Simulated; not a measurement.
# CH2Se (singlet): PBE, BLYP, r2SCAN, B97M-V, PBE0, B3LYP, wB97M-V, B2PLYP over vertical spin and charge gaps, def2-QZVPP

Aim: run CH2Se (singlet) with these functionals over vertical spin and charge gaps, and hold them against the top wave-function level at the same points.

The runs use an electronic-structure code, Gaussian basis; def2-QZVPP, all electrons in the functionals, frozen cores in the correlation of double hybrids and RPA.

Plan: PBE, BLYP, r2SCAN, B97M-V, PBE0, B3LYP, wB97M-V, B2PLYP, at charge 0, singlet; charge 0, triplet; charge 1, doublet.

6 further runs of the same task are left out: 6 set aside as unsound or not needed.

### 1 The system

The geometry is a PBE0/def2-TZVP stationary point (not a proven minimum). No spin-orbit coupling is included. The filled d shell of Se may be among the frozen orbitals whatever the setting's name suggests; the logs give the count.

4 atoms, charge 0, spin multiplicity 1.

Atoms are counted from 1 here; the program's logs count them from 0.

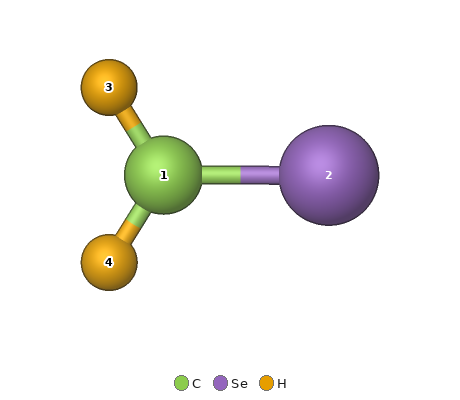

The structure; carbon green, selenium purple, hydrogen amber; atoms are numbered from 1 in the order of the file.

No dispersion term is added; B97M-V, wB97M-V hold VV10 nonlocal correlation. B3LYP takes the VWN-RPA correlation.

The geometry shown and the zero of energy belong to the point charge 0, singlet. The yardstick, RCCSD(T), and other wave-function levels (R restricted, U unrestricted, valence and pair active spaces) come from earlier runs.

### 2 PBE, charge 0, singlet

Contents of in.yaml:

```yaml
crystal:
  periodic: [false, false, false]
  atoms:
    - {symbol: C, position_ang: [0.000000, 0.000000, 1.465561]}
    - {symbol: Se, position_ang: [0.000000, 0.000000, -0.274966]}
    - {symbol: H, position_ang: [0.000000, 0.924142, 2.038253]}
    - {symbol: H, position_ang: [0.000000, -0.924142, 2.038253]}
basis:
  gaussian: {orbitals: "def2-QZVPP.json"}
magnetization: {spin_polarized: true, initial_magnetization: 0}
hamiltonian: {xc: {name: PBE}}
output: {orbitals: {seedname: orbitals}}
```

Run with:

```sh
$ dft run in.yaml --threads 1 --pin off --events-out ev --progress --plain --max-ram 2393MiB
```

Output:

```text
Functional definition: PBE
  name "PBE"
  cite "Perdew, Burke & Ernzerhof, Phys. Rev. Lett. 77, 3865 (1996) doi:10.1103/PhysRevLett.77.3865"
  parent pbe
  parameter kappa = 0.804
  parameter beta = 0.06672455060314922
  exchange = pbe_x(kappa = kappa, mu = beta*pi^2/3)
  correlation = pbe_c(beta = beta)
795 factors; their error is unknown
mean field evaluation 1: about -66396.2847 eV, gradient 5.1e1 eV
mean field evaluation 2: about -66359.6662 eV, gradient 8.9e1 eV
mean field evaluation 4: about -66408.5334 eV, gradient 7.0e0 eV
mean field evaluation 8: about -66408.7369 eV, gradient 3.1e-2 eV
mean field evaluation 16: about -66406.2500 eV, gradient 1.2e1 eV
mean field evaluation 32: about -66408.7315 eV, gradient 2.7e-5 eV
mean field -66408.73150319 eV, -2440.4758692873 hartree, gradient 2.7e-5 eV, S^2 0.000000; 4 other end points of the search recorded, 0 dependent functions left out
reference -66408.73153612 eV, -2440.4758704975 hartree; 21, 21 occupied and 185, 185 virtual orbitals, 795 factors
Total energy: -66408.73153612 eV, -2440.4758704975 hartree
```

It took 12 s on 1 thread of Arm Neoverse V1, shared host; peak memory 0.37 GiB.

From the report: ⟨S²⟩ of the determinant 0.000 (pure singlet: 0.00).

### 3 PBE, charge 0, triplet

Edit in.yaml of step 2 so:

```diff
@@ -9,3 +9,3 @@
   gaussian: {orbitals: "def2-QZVPP.json"}
-magnetization: {spin_polarized: true, initial_magnetization: 0}
+magnetization: {spin_polarized: true, initial_magnetization: 2}
 hamiltonian: {xc: {name: PBE}}
```

Same command.

Output:

```text
Functional definition: PBE
  name "PBE"
  cite "Perdew, Burke & Ernzerhof, Phys. Rev. Lett. 77, 3865 (1996) doi:10.1103/PhysRevLett.77.3865"
  parent pbe
  parameter kappa = 0.804
  parameter beta = 0.06672455060314922
  exchange = pbe_x(kappa = kappa, mu = beta*pi^2/3)
  correlation = pbe_c(beta = beta)
795 factors; their error is unknown
mean field evaluation 1: about -66393.7031 eV, gradient 5.4e1 eV
mean field evaluation 2: about -66325.1778 eV, gradient 1.0e2 eV
mean field evaluation 4: about -66406.9116 eV, gradient 9.0e0 eV
mean field evaluation 8: about -66407.2618 eV, gradient 1.4e-1 eV
mean field evaluation 16: about -66407.2567 eV, gradient 5.3e-5 eV
mean field -66407.25667768 eV, -2440.4216704496 hartree, gradient 5.3e-5 eV, S^2 2.004390; 3 other end points of the search recorded, 0 dependent functions left out
reference -66407.25671184 eV, -2440.4216717047 hartree; 22, 20 occupied and 184, 186 virtual orbitals, 795 factors
Total energy: -66407.25671184 eV, -2440.4216717047 hartree
```

Run time: 11 s. Hardware: 1 thread of Arm Neoverse V1, shared host; peak memory 0.37 GiB.

From the report: ⟨S²⟩ of the determinant 2.004 (pure triplet: 2.00).

From charge 0, singlet: +142.3 kJ/mol.

### 4 PBE, charge 1, doublet

Edit in.yaml of step 3 so:

```diff
@@ -9,3 +9,4 @@
   gaussian: {orbitals: "def2-QZVPP.json"}
-magnetization: {spin_polarized: true, initial_magnetization: 2}
+total_charge: 1
+magnetization: {spin_polarized: true, initial_magnetization: 1}
 hamiltonian: {xc: {name: PBE}}
```

Same command.

Output:

```text
Functional definition: PBE
  name "PBE"
  cite "Perdew, Burke & Ernzerhof, Phys. Rev. Lett. 77, 3865 (1996) doi:10.1103/PhysRevLett.77.3865"
  parent pbe
  parameter kappa = 0.804
  parameter beta = 0.06672455060314922
  exchange = pbe_x(kappa = kappa, mu = beta*pi^2/3)
  correlation = pbe_c(beta = beta)
795 factors; their error is unknown
mean field evaluation 1: about -66373.7972 eV, gradient 7.4e1 eV
mean field evaluation 2: about -66303.0021 eV, gradient 1.2e2 eV
mean field evaluation 4: about -66399.5020 eV, gradient 1.1e1 eV
mean field evaluation 8: about -66399.8906 eV, gradient 1.4e-1 eV
mean field evaluation 16: about -66399.8853 eV, gradient 4.8e-4 eV
mean field -66399.88526870 eV, -2440.1507761661 hartree, gradient 7.0e-6 eV, S^2 0.761719; 0 other end points of the search recorded, 0 dependent functions left out
reference -66399.88530369 eV, -2440.1507774518 hartree; 21, 20 occupied and 185, 186 virtual orbitals, 795 factors
Total energy: -66399.88530369 eV, -2440.1507774518 hartree
```

Wall time 6.5 s (1 thread of Arm Neoverse V1, shared host); peak memory 0.36 GiB.

From the report: ⟨S²⟩ of the determinant 0.762 (pure doublet: 0.75).

From charge 0, singlet: +853.5 kJ/mol.

### 5 BLYP, charge 0, singlet

Edit in.yaml of step 4 so:

```diff
@@ -9,5 +9,3 @@
   gaussian: {orbitals: "def2-QZVPP.json"}
-total_charge: 1
-magnetization: {spin_polarized: true, initial_magnetization: 1}
-hamiltonian: {xc: {name: PBE}}
-output: {orbitals: {seedname: orbitals}}
+magnetization: {spin_polarized: true, initial_magnetization: 0}
+hamiltonian: {xc: {name: BLYP}}
```

Launched as before.

Output:

```text
Functional definition: BLYP
  name "BLYP"
  cite "Becke, Phys. Rev. A 38, 3098 (1988) doi:10.1103/PhysRevA.38.3098"
  cite "Lee, Yang & Parr, Phys. Rev. B 37, 785 (1988) doi:10.1103/PhysRevB.37.785"
  parameter beta = 0.0042
  parameter a = 0.04918
  parameter b = 0.132
  parameter c = 0.2533
  parameter d = 0.349
  exchange = b88_x(beta = beta)
  correlation = lyp_c(a = a, b = b, c = c, d = d)
795 factors; their error is unknown
mean field evaluation 1: about -66407.0566 eV, gradient 5.4e1 eV
mean field evaluation 2: about -66367.2263 eV, gradient 9.2e1 eV
mean field evaluation 4: about -66420.4658 eV, gradient 7.4e0 eV
mean field evaluation 8: about -66420.6793 eV, gradient 4.2e-2 eV
mean field evaluation 16: about -66418.1293 eV, gradient 1.2e1 eV
mean field evaluation 32: about -66420.6741 eV, gradient 3.9e-5 eV
mean field -66420.67410598 eV, -2440.9147518448 hartree, gradient 3.9e-5 eV, S^2 0.000000; 4 other end points of the search recorded, 0 dependent functions left out
reference -66420.67436786 eV, -2440.9147614686 hartree; 21, 21 occupied and 185, 185 virtual orbitals, 795 factors
Total energy: -66420.67436786 eV, -2440.9147614686 hartree
```

Wall time 13 s (1 thread of Arm Neoverse V1, shared host); peak memory 0.37 GiB.

From the report: ⟨S²⟩ of the determinant 0.000 (pure singlet: 0.00).

### 6 BLYP, charge 0, triplet

Edit in.yaml of step 5 so:

```diff
@@ -9,3 +9,3 @@
   gaussian: {orbitals: "def2-QZVPP.json"}
-magnetization: {spin_polarized: true, initial_magnetization: 0}
+magnetization: {spin_polarized: true, initial_magnetization: 2}
 hamiltonian: {xc: {name: BLYP}}
```

Launched as before.

Output:

```text
Functional definition: BLYP
  name "BLYP"
  cite "Becke, Phys. Rev. A 38, 3098 (1988) doi:10.1103/PhysRevA.38.3098"
  cite "Lee, Yang & Parr, Phys. Rev. B 37, 785 (1988) doi:10.1103/PhysRevB.37.785"
  parameter beta = 0.0042
  parameter a = 0.04918
  parameter b = 0.132
  parameter c = 0.2533
  parameter d = 0.349
  exchange = b88_x(beta = beta)
  correlation = lyp_c(a = a, b = b, c = c, d = d)
795 factors; their error is unknown
mean field evaluation 1: about -66404.4565 eV, gradient 5.6e1 eV
mean field evaluation 2: about -66332.6718 eV, gradient 1.0e2 eV
mean field evaluation 4: about -66418.7272 eV, gradient 9.6e0 eV
mean field evaluation 8: about -66419.1242 eV, gradient 1.4e-1 eV
mean field evaluation 16: about -66419.1189 eV, gradient 4.7e-5 eV
mean field -66419.11891762 eV, -2440.8575997266 hartree, gradient 4.7e-5 eV, S^2 2.003919; 3 other end points of the search recorded, 0 dependent functions left out
reference -66419.11918547 eV, -2440.8576095700 hartree; 22, 20 occupied and 184, 186 virtual orbitals, 795 factors
Total energy: -66419.11918547 eV, -2440.8576095700 hartree
```

It took 11 s on 1 thread of Arm Neoverse V1, shared host; peak memory 0.37 GiB.

From the report: ⟨S²⟩ of the determinant 2.004 (pure triplet: 2.00).

From charge 0, singlet: +150.1 kJ/mol.

### 7 BLYP, charge 1, doublet

Edit in.yaml of step 6 so:

```diff
@@ -9,3 +9,4 @@
   gaussian: {orbitals: "def2-QZVPP.json"}
-magnetization: {spin_polarized: true, initial_magnetization: 2}
+total_charge: 1
+magnetization: {spin_polarized: true, initial_magnetization: 1}
 hamiltonian: {xc: {name: BLYP}}
```

The command is unchanged.

Output:

```text
Functional definition: BLYP
  name "BLYP"
  cite "Becke, Phys. Rev. A 38, 3098 (1988) doi:10.1103/PhysRevA.38.3098"
  cite "Lee, Yang & Parr, Phys. Rev. B 37, 785 (1988) doi:10.1103/PhysRevB.37.785"
  parameter beta = 0.0042
  parameter a = 0.04918
  parameter b = 0.132
  parameter c = 0.2533
  parameter d = 0.349
  exchange = b88_x(beta = beta)
  correlation = lyp_c(a = a, b = b, c = c, d = d)
795 factors; their error is unknown
mean field evaluation 1: about -66383.9999 eV, gradient 7.7e1 eV
mean field evaluation 2: about -66309.4237 eV, gradient 1.2e2 eV
mean field evaluation 4: about -66411.5222 eV, gradient 1.2e1 eV
mean field evaluation 8: about -66411.9272 eV, gradient 1.4e-1 eV
mean field evaluation 16: about -66411.9216 eV, gradient 6.5e-4 eV
mean field -66411.92162449 eV, -2440.5931040826 hartree, gradient 7.9e-5 eV, S^2 0.757604; 0 other end points of the search recorded, 0 dependent functions left out
reference -66411.92188681 eV, -2440.5931137227 hartree; 21, 20 occupied and 185, 186 virtual orbitals, 795 factors
Total energy: -66411.92188681 eV, -2440.5931137227 hartree
```

Run time: 7 s. Hardware: 1 thread of Arm Neoverse V1, shared host; peak memory 0.36 GiB.

From the report: ⟨S²⟩ of the determinant 0.758 (pure doublet: 0.75).

From charge 0, singlet: +844.5 kJ/mol.

### 8 r2SCAN, charge 0, singlet

Edit in.yaml of step 7 so:

```diff
@@ -9,4 +9,3 @@
   gaussian: {orbitals: "def2-QZVPP.json"}
-total_charge: 1
-magnetization: {spin_polarized: true, initial_magnetization: 1}
-hamiltonian: {xc: {name: BLYP}}
+magnetization: {spin_polarized: true, initial_magnetization: 0}
+hamiltonian: {xc: {name: r2SCAN}}
```

Same command.

Output, cut to the lines that bear on the results:

```text
Functional definition: r2SCAN
  name "r2SCAN"
  cite "Furness, Kaplan, Ning, Perdew & Sun, J. Phys. Chem. Lett. 11, 8208 (2020) doi:10.1021/acs.jpclett.0c02405"
  cite "Furness, Kaplan, Ning, Perdew & Sun, J. Phys. Chem. Lett. 11, 9248 (2020) doi:10.1021/acs.jpclett.0c03077"
  parent r2scan
[...]
795 factors; their error is unknown
[...]
mean field -66418.84429278 eV, -2440.8475074499 hartree, gradient 9.4e-6 eV, S^2 0.000000; 5 other end points of the search recorded, 0 dependent functions left out
reference -66418.84430530 eV, -2440.8475079101 hartree; 21, 21 occupied and 185, 185 virtual orbitals, 795 factors
Total energy: -66418.84430530 eV, -2440.8475079101 hartree
```

Wall time 27 s (1 thread of Arm Neoverse V1, shared host); peak memory 0.42 GiB.

From the report: ⟨S²⟩ of the determinant 0.000 (pure singlet: 0.00).

### 9 r2SCAN, charge 0, triplet

Edit in.yaml of step 8 so:

```diff
@@ -9,3 +9,3 @@
   gaussian: {orbitals: "def2-QZVPP.json"}
-magnetization: {spin_polarized: true, initial_magnetization: 0}
+magnetization: {spin_polarized: true, initial_magnetization: 2}
 hamiltonian: {xc: {name: r2SCAN}}
```

Launched as before.

Output:

```text
Functional definition: r2SCAN
  name "r2SCAN"
  cite "Furness, Kaplan, Ning, Perdew & Sun, J. Phys. Chem. Lett. 11, 8208 (2020) doi:10.1021/acs.jpclett.0c02405"
  cite "Furness, Kaplan, Ning, Perdew & Sun, J. Phys. Chem. Lett. 11, 9248 (2020) doi:10.1021/acs.jpclett.0c03077"
  parent r2scan
  parameter k0 = 0.174
  parameter k1 = 0.065
  parameter a1 = 4.9479
  exchange = r2scan_x(k0 = k0, k1 = k1, a1 = a1)
  correlation = r2scan_c
795 factors; their error is unknown
mean field evaluation 1: about -66406.7678 eV, gradient 4.7e1 eV
mean field evaluation 2: about -66351.5837 eV, gradient 9.1e1 eV
mean field evaluation 4: about -66417.3600 eV, gradient 6.6e0 eV
mean field evaluation 8: about -66417.5752 eV, gradient 2.2e-1 eV
mean field evaluation 16: about -66417.5705 eV, gradient 1.1e-4 eV
mean field -66417.57049864 eV, -2440.8006963789 hartree, gradient 5.6e-5 eV, S^2 2.011173; 1 other end points of the search recorded, 0 dependent functions left out
reference -66417.57051144 eV, -2440.8006968492 hartree; 22, 20 occupied and 184, 186 virtual orbitals, 795 factors
Total energy: -66417.57051144 eV, -2440.8006968492 hartree
```

It took 12 s on 1 thread of Arm Neoverse V1, shared host; peak memory 0.26 GiB.

From the report: ⟨S²⟩ of the determinant 2.011 (pure triplet: 2.00).

From charge 0, singlet: +122.9 kJ/mol.

### 10 r2SCAN, charge 1, doublet

Edit in.yaml of step 9 so:

```diff
@@ -9,3 +9,4 @@
   gaussian: {orbitals: "def2-QZVPP.json"}
-magnetization: {spin_polarized: true, initial_magnetization: 2}
+total_charge: 1
+magnetization: {spin_polarized: true, initial_magnetization: 1}
 hamiltonian: {xc: {name: r2SCAN}}
```

Launched as before.

Output:

```text
Functional definition: r2SCAN
  name "r2SCAN"
  cite "Furness, Kaplan, Ning, Perdew & Sun, J. Phys. Chem. Lett. 11, 8208 (2020) doi:10.1021/acs.jpclett.0c02405"
  cite "Furness, Kaplan, Ning, Perdew & Sun, J. Phys. Chem. Lett. 11, 9248 (2020) doi:10.1021/acs.jpclett.0c03077"
  parent r2scan
  parameter k0 = 0.174
  parameter k1 = 0.065
  parameter a1 = 4.9479
  exchange = r2scan_x(k0 = k0, k1 = k1, a1 = a1)
  correlation = r2scan_c
795 factors; their error is unknown
mean field evaluation 1: about -66388.8197 eV, gradient 6.6e1 eV
mean field evaluation 2: about -66333.0264 eV, gradient 1.0e2 eV
mean field evaluation 4: about -66409.8533 eV, gradient 8.2e0 eV
mean field evaluation 8: about -66410.0220 eV, gradient 2.3e-1 eV
mean field evaluation 16: about -66410.0194 eV, gradient 2.4e-3 eV
mean field -66410.01935430 eV, -2440.5231969425 hartree, gradient 3.4e-5 eV, S^2 0.786002; 2 other end points of the search recorded, 0 dependent functions left out
reference -66410.01936699 eV, -2440.5231974091 hartree; 21, 20 occupied and 185, 186 virtual orbitals, 795 factors
Total energy: -66410.01936699 eV, -2440.5231974091 hartree
```

It took 14 s on 1 thread of Arm Neoverse V1, shared host; peak memory 0.26 GiB.

From the report: ⟨S²⟩ of the determinant 0.786 (pure doublet: 0.75).

From charge 0, singlet: +851.5 kJ/mol.

### 11 B97M-V, charge 0, singlet

Edit in.yaml of step 10 so:

```diff
@@ -9,4 +9,3 @@
   gaussian: {orbitals: "def2-QZVPP.json"}
-total_charge: 1
-magnetization: {spin_polarized: true, initial_magnetization: 1}
-hamiltonian: {xc: {name: r2SCAN}}
+magnetization: {spin_polarized: true, initial_magnetization: 0}
+hamiltonian: {xc: {name: B97M-V}}
```

The command is unchanged.

Output, cut to the lines that bear on the results:

```text
Functional definition: B97M-V
  name "B97M-V"
  cite "Mardirossian & Head-Gordon, J. Chem. Phys. 142, 074111 (2015) doi:10.1063/1.4907719"
  cite "Becke, J. Chem. Phys. 107, 8554 (1997) doi:10.1063/1.475007"
  cite "Vydrov & Van Voorhis, J. Chem. Phys. 133, 244103 (2010) doi:10.1063/1.3521275"
  # Of w^i u^j: cxij and so on, Table III.
[...]
  gx(w, u) = cx00 + cx01*u + cx02*u^2 + (cx10 + cx11*u)*w
  gss(w, u) = css00 + css02*u^2 + css10*w + (css32*w^3 + css42*w^4)*u^2
  gos(w, u) = cos00 + cos01*u + cos03*u^3 + cos10*w + cos32*w^3*u^2
[...]
      + integral(e_c_pw_mod_opposite_spin*gos(b97_w_opposite, b97_u_opposite)) + vv10(b, c)
795 factors; their error is unknown
[...]
mean field -66407.90349973 eV, -2440.4454407215 hartree, gradient 8.7e-6 eV, S^2 0.000000; 2 other end points of the search recorded, 0 dependent functions left out
reference -66407.90354795 eV, -2440.4454424936 hartree; 21, 21 occupied and 185, 185 virtual orbitals, 795 factors
Total energy: -66407.90354795 eV, -2440.4454424936 hartree
```

Run time: 50 s. Hardware: 1 thread of Arm Neoverse V1, shared host; peak memory 0.37 GiB.

From the report: ⟨S²⟩ of the determinant 0.000 (pure singlet: 0.00).

### 12 B97M-V, charge 0, triplet

Edit in.yaml of step 11 so:

```diff
@@ -9,3 +9,3 @@
   gaussian: {orbitals: "def2-QZVPP.json"}
-magnetization: {spin_polarized: true, initial_magnetization: 0}
+magnetization: {spin_polarized: true, initial_magnetization: 2}
 hamiltonian: {xc: {name: B97M-V}}
```

Same command.

Output, cut to the lines that bear on the results:

```text
Functional definition: B97M-V
  name "B97M-V"
  cite "Mardirossian & Head-Gordon, J. Chem. Phys. 142, 074111 (2015) doi:10.1063/1.4907719"
  cite "Becke, J. Chem. Phys. 107, 8554 (1997) doi:10.1063/1.475007"
  cite "Vydrov & Van Voorhis, J. Chem. Phys. 133, 244103 (2010) doi:10.1063/1.3521275"
  # Of w^i u^j: cxij and so on, Table III.
[...]
  gx(w, u) = cx00 + cx01*u + cx02*u^2 + (cx10 + cx11*u)*w
  gss(w, u) = css00 + css02*u^2 + css10*w + (css32*w^3 + css42*w^4)*u^2
  gos(w, u) = cos00 + cos01*u + cos03*u^3 + cos10*w + cos32*w^3*u^2
[...]
      + integral(e_c_pw_mod_opposite_spin*gos(b97_w_opposite, b97_u_opposite)) + vv10(b, c)
795 factors; their error is unknown
[...]
mean field -66406.51089425 eV, -2440.3942634140 hartree, gradient 2.1e-5 eV, S^2 2.008988; 1 other end points of the search recorded, 0 dependent functions left out
reference -66406.51094339 eV, -2440.3942652199 hartree; 22, 20 occupied and 184, 186 virtual orbitals, 795 factors
Total energy: -66406.51094339 eV, -2440.3942652199 hartree
```

Wall time 23 s (1 thread of Arm Neoverse V1, shared host); peak memory 0.32 GiB.

From the report: ⟨S²⟩ of the determinant 2.009 (pure triplet: 2.00).

From charge 0, singlet: +134.4 kJ/mol.

### 13 B97M-V, charge 1, doublet

Edit in.yaml of step 12 so:

```diff
@@ -9,3 +9,4 @@
   gaussian: {orbitals: "def2-QZVPP.json"}
-magnetization: {spin_polarized: true, initial_magnetization: 2}
+total_charge: 1
+magnetization: {spin_polarized: true, initial_magnetization: 1}
 hamiltonian: {xc: {name: B97M-V}}
```

The command is unchanged.

Output, cut to the lines that bear on the results:

```text
Functional definition: B97M-V
  name "B97M-V"
  cite "Mardirossian & Head-Gordon, J. Chem. Phys. 142, 074111 (2015) doi:10.1063/1.4907719"
  cite "Becke, J. Chem. Phys. 107, 8554 (1997) doi:10.1063/1.475007"
  cite "Vydrov & Van Voorhis, J. Chem. Phys. 133, 244103 (2010) doi:10.1063/1.3521275"
  # Of w^i u^j: cxij and so on, Table III.
[...]
  gx(w, u) = cx00 + cx01*u + cx02*u^2 + (cx10 + cx11*u)*w
  gss(w, u) = css00 + css02*u^2 + css10*w + (css32*w^3 + css42*w^4)*u^2
  gos(w, u) = cos00 + cos01*u + cos03*u^3 + cos10*w + cos32*w^3*u^2
[...]
      + integral(e_c_pw_mod_opposite_spin*gos(b97_w_opposite, b97_u_opposite)) + vv10(b, c)
795 factors; their error is unknown
[...]
mean field -66399.07449653 eV, -2440.1209808383 hartree, gradient 3.0e-5 eV, S^2 0.772138; 2 other end points of the search recorded, 0 dependent functions left out
reference -66399.07454668 eV, -2440.1209826812 hartree; 21, 20 occupied and 185, 186 virtual orbitals, 795 factors
Total energy: -66399.07454668 eV, -2440.1209826812 hartree
```

It took 25 s on 1 thread of Arm Neoverse V1, shared host; peak memory 0.32 GiB.

From the report: ⟨S²⟩ of the determinant 0.772 (pure doublet: 0.75).

From charge 0, singlet: +851.9 kJ/mol.

### 14 PBE0, charge 0, singlet

Edit in.yaml of step 13 so:

```diff
@@ -9,4 +9,4 @@
   gaussian: {orbitals: "def2-QZVPP.json"}
-total_charge: 1
-magnetization: {spin_polarized: true, initial_magnetization: 1}
-hamiltonian: {xc: {name: B97M-V}}
+magnetization: {spin_polarized: true, initial_magnetization: 0}
+hamiltonian: {xc: {name: PBE0}}
+output: {orbitals: {seedname: orbitals}}
```

Same command.

Output:

```text
Functional definition: PBE0
  name "PBE0"
  cite "Adamo & Barone, J. Chem. Phys. 110, 6158 (1999) doi:10.1063/1.478522"
  cite "Perdew, Burke & Ernzerhof, Phys. Rev. Lett. 77, 3865 (1996) doi:10.1103/PhysRevLett.77.3865"
  parent pbe
  parameter a = 0.25
  parameter kappa = 0.804
  parameter beta = 0.06672455060314922
  exchange = (1 - a)*pbe_x(kappa = kappa, mu = beta*pi^2/3) + a*exact_x
  correlation = pbe_c(beta = beta)
857 factors; their error is unknown
mean field evaluation 1: about -66404.5882 eV, gradient 3.6e1 eV
mean field evaluation 2: about -66391.6453 eV, gradient 5.8e1 eV
mean field evaluation 4: about -66410.5385 eV, gradient 2.5e0 eV
mean field evaluation 8: about -66410.5535 eV, gradient 3.3e-2 eV
mean field evaluation 16: about -66410.7540 eV, gradient 1.9e-5 eV
mean field -66410.75400997 eV, -2440.5501950407 hartree, gradient 1.9e-5 eV, S^2 0.000000; 2 other end points of the search recorded, 0 dependent functions left out
reference -66410.75403502 eV, -2440.5501959612 hartree; 21, 21 occupied and 185, 185 virtual orbitals, 857 factors
Total energy: -66410.75403502 eV, -2440.5501959612 hartree
```

Run time: 12 s. Hardware: 1 thread of Arm Neoverse V1, shared host; peak memory 0.43 GiB.

From the report: ⟨S²⟩ of the determinant 0.000 (pure singlet: 0.00).

(Part 1 of 2 ends here.)
